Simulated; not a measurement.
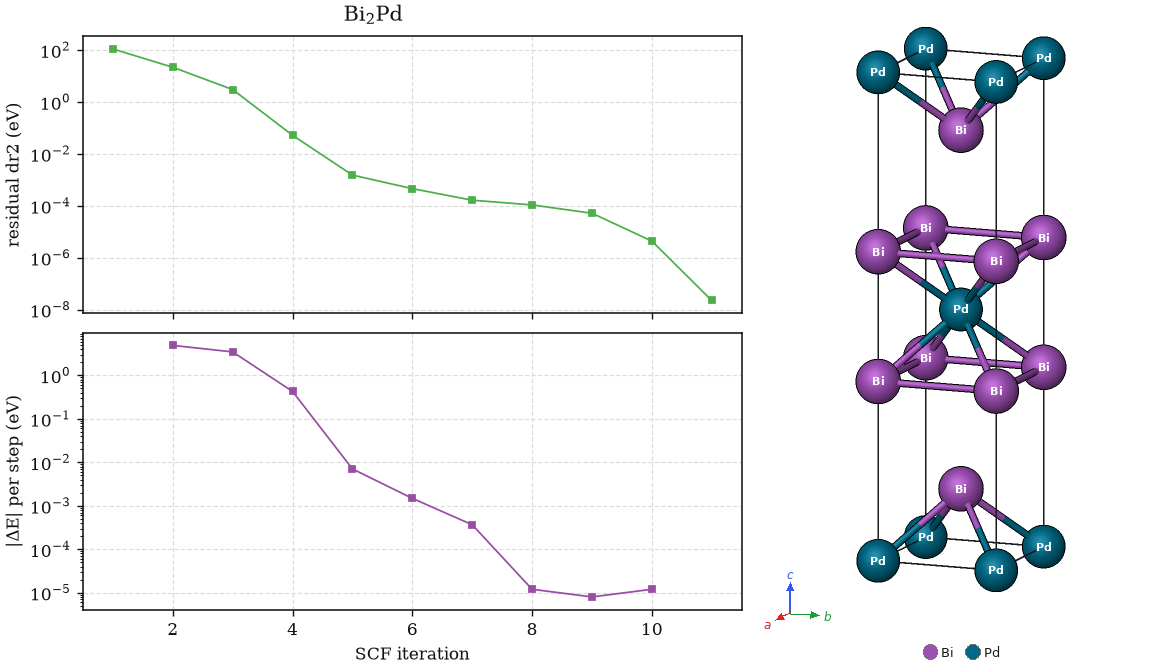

Beside the plot: the structure in its conventional cell.

The plot shows the SCF iterations of a calculation: density residual dr2, step-to-step change of the Harris–Foulkes energy. Energy differences below 3 × 10⁻⁶ eV aren't drawn.

Bi₂Pd (3 atoms in the cell), run with an electronic-structure code.

```
crystal:
  lattice:
    - [-1.6906599106, 1.6906599106, 6.627576164]
    - [1.6906599106, -1.6906599106, 6.627576164]
    - [1.6906599106, 1.6906599106, -6.627576164]
  atoms:
    - { symbol: Bi, position: [0.3671342523, 0.3671342523, 0.0] }
    - { symbol: Bi, position: [0.6328657477, 0.6328657477, 0.0] }
    - { symbol: Pd, position: [0.0, 0.0, 0.0] }
basis:
  ecutwfc: 500
  ecutrho_ratio: 4
kpoints:
  mp_grid: { grid: [14, 14, 14] }
hamiltonian:
  xc: r2scan
  hubbard: { sites: [{ species: Pd, l: d, u_eff: -5.0 }] }
scf:
  occupations: { method: gaussian, width: 0.05 }
  max_iter: 80
output:
  forces: true
  stress: true
```

Command:
```bash
dft run input.yaml --threads 4 --pin off --max-ram 7168MiB --backend cpu --events-out ev --progress --plain --runs-dir out
```

Did the calculation converge?

Converged, in 11 iterations. The residual falls at every step.

Read the residual at the first and at the last step drawn.

It starts near 100 and ends near 2 × 10⁻⁸ eV.

Is anything amiss with this input?

The input holds a fault (an enormous or negative U). The SCF closed all the same, which doesn't make the results meaningful for the real system.

Cost: the run behind this (3 atoms in its input) needed 22 s of wall time on 4 threads of Arm Neoverse V1, with a peak memory of 1.3 GiB. The host was shared with other jobs. The program was a development build.
